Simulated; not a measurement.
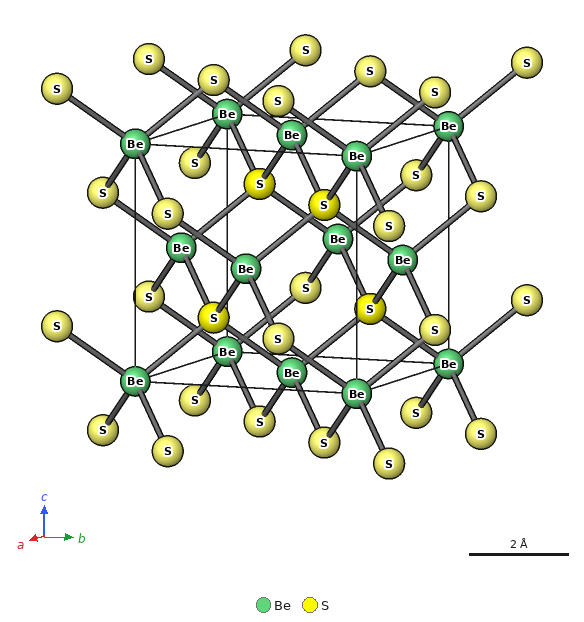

The input geometry (ball-and-stick view of the cell 4 times as large as that of the calculation, set on its symmetry axes, seen slightly off an axis; neighbours outside the cell are drawn fainter). An atom can appear more than once, as a periodic image. Near neighbours in the periodic cell (some may lie outside the picture): Be has 4 S at 2.11 Å; S has 4 Be at 2.11 Å.

**Single-point calculation of BeS**

BeS (2 atoms in the cell), computed with DFT, PBE, plane waves, PAW, no spin polarisation.

The structure derives from an entry of the Crystallography Open Database. The geometry comes from this level: r2SCAN. It belongs to a series of runs on one base structure; here: scf.n_extra_bands = 0.

## Input
```yaml
crystal:
  lattice:
    - [0.0, 2.4343066366, 2.4343066366]
    - [2.4343066366, 0.0, 2.4343066366]
    - [2.4343066366, 2.4343066366, 0.0]
  atoms:
    - { symbol: Be, position: [0.0, 0.0, 0.0] }
    - { symbol: S, position: [0.25, 0.25, 0.25] }
kpoints:
  mp_grid: { grid: [6, 6, 6] }
hamiltonian:
  xc: pbe
scf:
  occupations: { method: fixed }
  n_extra_bands: 0
output:
  forces: true
  stress: true
  eigenvalues: true
```

Run as:
```bash
dft run input.yaml --threads 4 --pin off --max-ram 3686MiB --backend cpu --events-out ev --progress --plain --runs-dir out
```

## Log
```
scf.n_extra_bands = 0 over 4 filled bands (N_el = 8.0): the run solves 5 bands
Engine: dft, aarch64-unknown-linux-gnu
Pseudopotentials: kind: paw
Pseudopotential: Be, paw, valence charge 2, recommended cutoff 420 eV (normal), Be.paw
Pseudopotential: S, paw, valence charge 6, recommended cutoff 420 eV (normal), S.paw
Functional definition: PBE
  parameter kappa = 0.804
  parameter beta = 0.06672455060314922
  exchange = pbe_x(kappa = kappa, mu = beta*pi^2/3)
  correlation = pbe_c(beta = beta)
Crystal: 2 atoms, lattice volume = 28.851 Å³
Basis set: ecut = 420 eV, 537 PW (Γ), exchange–correlation on 48×48×48 points (8 copies of the dense FFT grid, shifted against one another)
Bands: 5, of which v1, the nominal top of the filled ones, is band 4 counted from 1 (3 counted from 0)
Symmetry: 24 space group operations
Space group: F-43m (ITA 216), of the structure as read, at distance tolerance 3.1e-5 Å
k-points: 16 of 216 (time reversal used)
Non-local potential: Be, projectors of the file, l = 0: 2, l = 1: 2, l = 2: 1
Non-local potential: S, projectors of the file, l = 0: 2, l = 1: 2, l = 2: 2
PAW form: soft (Blöchl's): semilocal exchange-correlation on the pseudo side does not see the compensation charge
PAW one-centre angular grid: Be, 110 points (default); XC on 64 Gauss nodes
PAW one-centre angular grid: S, 110 points (default); XC on 64 Gauss nodes
Initial density: superposition of atomic densities (neutral atoms: chi_scale 0, normalization atom), corrected by the library's trained network
Initial wavefunctions: pseudopotential atomic-orbital guess
Functional: x = pbe(κ = 0.804, μ = 0.2195149727645171), c = pbe(β = 0.06672455060314922)
SCF iter   1: F=—  HF=-996.963009 eV  |F-HF|=—  |Δ(HF+E_count)|=         —  Δρ=6.28e-4  dr2=8.53e-5  ethr=1.77e-3  ⟨swp⟩=4.1  Hψ=755  notcnv=0
preconditioner: auto → none  [insulator: Δε(μ)=3.135 eV  Ē_g=10.440 eV  n_scr=0 (ndim 8)  ℏωp=19.6 eV  f_vac=0.000  ε∞_Penn≈4.5]
SCF iter   2: F=—  HF=-996.962619 eV  |F-HF|=—  |Δ(HF+E_count)|=   3.90e-4  Δρ=3.34e-4  dr2=1.89e-5  ethr=1.07e-6  ⟨swp⟩=2.1  Hψ=287  notcnv=0
SCF iter   3: F=—  HF=-996.962674 eV  |F-HF|=—  |Δ(HF+E_count)|=   5.54e-5  Δρ=1.26e-4  dr2=4.90e-6  ethr=2.36e-7  ⟨swp⟩=2.0  Hψ=155  notcnv=0
SCF iter   4: F=—  HF=-996.962681 eV  |F-HF|=—  |Δ(HF+E_count)|=   6.53e-6  Δρ=3.54e-5  dr2=2.87e-7  ethr=6.12e-8  ⟨swp⟩=2.2  Hψ=133  notcnv=0
iter 5 did not close the SCF: its close was put off for the readings that it lacked (scf_convergence_deferred on its scf_iter line)
SCF iter   5: F=-996.962682 eV  HF=-996.962682 eV  |F-HF|=9.77e-9  |Δ(HF+E_count)|=   1.01e-6  Δρ=3.80e-6  dr2=2.27e-9  ethr=3.59e-9  ⟨swp⟩=2.0  Hψ=144  notcnv=0
SCF iter   6: F=-996.962682 eV  HF=-996.962682 eV  |F-HF|=3.46e-11  |Δ(HF+E_count)|=   1.12e-8  Δρ=4.87e-7  dr2=6.38e-11  ethr=2.84e-11  ⟨swp⟩=1.4  Hψ=263  notcnv=0
SCF 1 converged in 6 iterations: F = -996.962682 eV  dr2 = 6.38e-11
  greatest PAW one-centre occupation: 0.848 electrons in one spin orbital (limit 2), on the S atom at site 1 (counted from 0), in its partial waves of l = 0
```

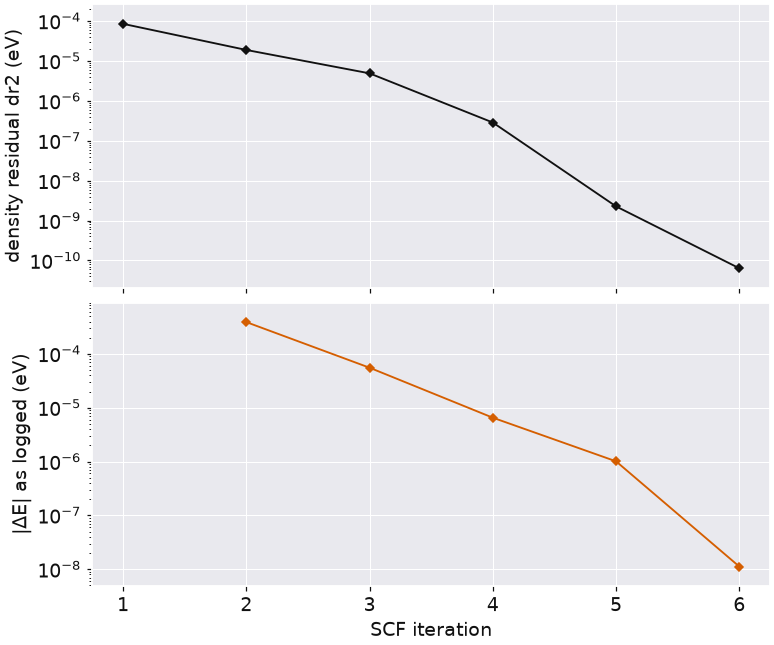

Convergence of the self-consistent field: density residual dr2 and size of the energy change against the SCF iteration. The residual falls at every step.

```
SCF converged after 6 iterations
Free energy (F): -996.962682 eV
Harris-Foulkes:  -996.962682 eV  (|F-HF|=3.46e-11)
Internal energy: -996.962682 eV  (E = F + TS)
E sigma→0 (E₀):  -996.962682 eV
Fermi energy:    5.210158 eV
--- Per-component energies (eV) ---
  E_band       = 0.774742
  E_kinetic    = 128.016907
  E_local      = -116.958228  (includes V_loc(G=0)·N_el)
  E_nonlocal   = 32.735118
  E_hartree    = 36.033477
  E_xc         = -117.193033
  E_vxc        = -108.680594  (∫ρ·V_xc dr)
  E_paw        = -659.926605  (= ΣΔE_a)
  E_vpaw       = -6.405353  (= ΣTr[D̂ρ^β])
  E_aug_tail   = 0.000001  (compensation charges beyond the density's cutoff)
  E_ewald      = -299.670319
  E_smearing   = -0.000000  (= −TS)
  E_closure    = 0.000000  (closes the sum)
  Σ components = -996.962682   (vs F -996.962682, Δ=0.00e0)
--- Forces (eV/Å), atoms counted from 1 ---
  atom   1  Be     0.00000000    -0.00000000     0.00000000
  atom   2  S      0.00000000    -0.00000000     0.00000000
  max |Σ_I F_I| component: 3.84e-16 eV/Å
--- Stress (GPa, compression-positive) ---
        0.470756      -0.000000      -0.000000
       -0.000000       0.470756       0.000000
       -0.000000       0.000000       0.470756
  P = ⅓ Tr σ = 0.4708 GPa (4.708 kbar)
--- Band table (eV; the first three rows and the last of 16) ---
  k-point 0: bands = ["-8.4048", "5.2102", "5.2102", "5.2102", "10.8655"]
  k-point 1: bands = ["-8.0992", "3.3424", "4.8899", "4.8899", "10.7594"]
  k-point 2: bands = ["-7.3384", "0.7050", "4.3939", "4.3939", "10.6776"]
  k-point 15: bands = ["-6.2551", "0.6646", "1.8420", "2.0707", "10.3533"]
```

## Key numbers

- outcome: converged
- space group (tolerance 0.01 Å): F-43m (216)
- electrons treated: 8
- free energy: −996.9627 eV
- Fermi energy: 5.210 eV
- gap on the k-point mesh: 3.13 eV
- pressure: 0.47 GPa
- largest force (length of the vector): under 0.001 eV/Å
- hardware: 4 threads of Arm Neoverse V1, 112 GiB of memory available, shared host
- peak memory: 0.26 GiB

## Notes

Settings chosen away from the usual ones: scf.n_extra_bands = 0.

Time and hardware: the run behind this (2 atoms in its input) needed 0.29 s (wall time) on 4 threads of Arm Neoverse V1. The machine was shared, and the program was a development build.
